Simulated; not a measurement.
**Single-point calculation of NaSiH₃O**

System: NaSiH₃O, SMILES [Na][O][SiH3].
Method: RKS PBE-D4/def2-TZVPP.

The geometry is a minimum found at another level. The geometry comes from this level: PBE0-D4/def2-TZVP.

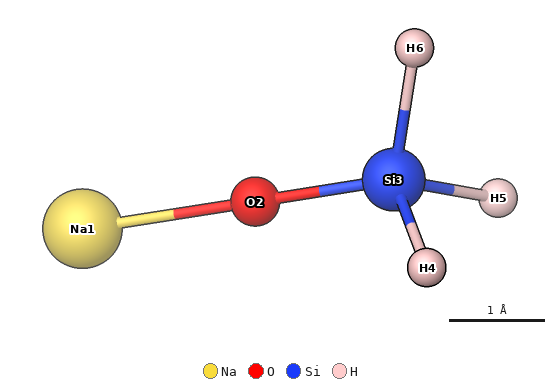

The structure as given in the input (ball-and-stick view, seen at a tilt; atoms are numbered from 1 in the order of the input). Sticks mark near contacts.

### Key numbers

```json
{"quantity": "outcome", "value": "converged"}
{"quantity": "total energy", "value": "−14383.0741 eV"}
{"quantity": "mean-field energy", "value": "−14382.9777 eV"}
{"quantity": "dispersion energy", "value": "−0.0965 eV"}
{"quantity": "SCF solution under orbital rotations", "value": "stable"}
{"quantity": "hardware", "value": "2 threads of Arm Neoverse N1, 23 GiB of memory available, shared host"}
{"quantity": "wall time", "value": "2.3 s (CPU time 4.3 s)"}
{"quantity": "peak memory", "value": "0.16 GiB"}
```

### Input file
```yaml
crystal:
  periodic: [false, false, false]
  atoms:
    - {symbol: Na, position_ang: [-2.686358, -1.295591, 0.426421]}
    - {symbol: O, position_ang: [-0.919999, -0.444115, 0.144422]}
    - {symbol: Si, position_ang: [0.497430, 0.239892, -0.079003]}
    - {symbol: H, position_ang: [1.524812, -0.681125, -0.680393]}
    - {symbol: H, position_ang: [0.455822, 1.429798, -0.999790]}
    - {symbol: H, position_ang: [1.128282, 0.751140, 1.188343]}
basis:
  gaussian: {orbitals: def2-TZVPP}
hamiltonian: {xc: pbe, dispersion: d4}
```

Launch command:
```bash
dft run in.yaml --threads 2 --pin off --events-out ev --progress --plain --max-ram 4352MiB
```

### What the program printed
```
Functional definition: PBE
  name "PBE"
  cite "Perdew, Burke & Ernzerhof, Phys. Rev. Lett. 77, 3865 (1996) doi:10.1103/PhysRevLett.77.3865"
  parent pbe
  parameter kappa = 0.804
  parameter beta = 0.06672455060314922
  exchange = pbe_x(kappa = kappa, mu = beta*pi^2/3)
  correlation = pbe_c(beta = beta)
893 factors; their error is unknown
mean field evaluation 1: about -14372.5851 eV, gradient 7.7e1 eV
mean field evaluation 2: about -14139.4150 eV, gradient 1.9e2 eV
mean field evaluation 4: about -14381.9273 eV, gradient 2.4e1 eV
mean field evaluation 8: about -14383.0017 eV, gradient 1.8e-1 eV
mean field evaluation 16: about -14382.9776 eV, gradient 8.3e-5 eV
mean field -14382.97757730 eV, -528.5646768334 hartree, gradient 8.3e-5 eV, S^2 0.000000; 0 other end points of the search recorded, 0 dependent functions left out
reference -14382.97765070 eV, -528.5646795308 hartree; 18, 18 occupied and 129, 129 virtual orbitals, 893 factors
Total energy: -14383.07410746 eV, -528.5682242514 hartree
```
